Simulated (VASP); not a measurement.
# Where the states of YNi₂Si₂ lie

YNi₂Si₂ (space group I4/mmm, No. 139); a = 3.935 Å and c = 9.397 Å. Computed with PBEsol in VASP (9 × 9 × 9 k-points). The cell was relaxed with PBEsol. Zero is the Fermi level.

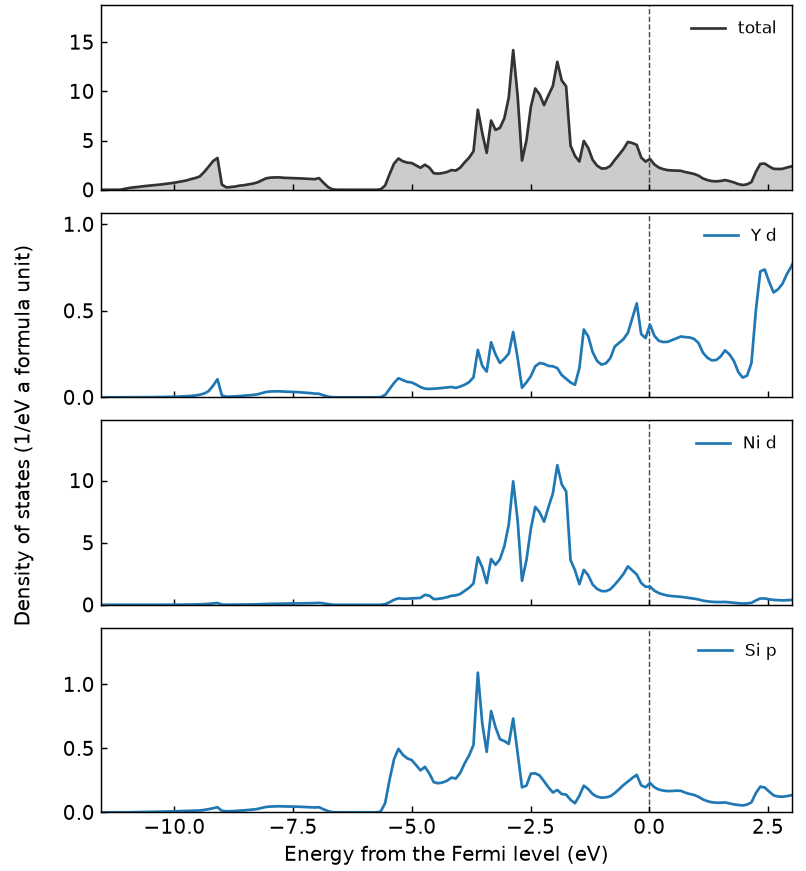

At the Fermi level there are 3.3 states per eV and formula unit. From about −5.6 eV up to zero the filled states follow one another without a break and hold 27 electrons a formula unit; taken together they are mostly Ni d (about 60 %). The next group, from −11.0 to −6.8 eV, holds 4 electrons: mainly Si s (about 35 %). The run's other 8 electrons a formula unit lie deeper. The run allowed for magnetic moments and ended with none. The curves by orbital and the shares of the total count only what lies inside spheres round the atoms; the rest lies between them.

Run time: 95 s on 8 MPI ranks of Intel Xeon Platinum 8259CL at 2.50GHz (Skylake/Cascade Lake), shared host (VASP, SCF and DOS, PBEsol, spin-polarised, YSi2Ni2, 5 atoms, k-mesh 9×9×9, cutoff 400 eV).
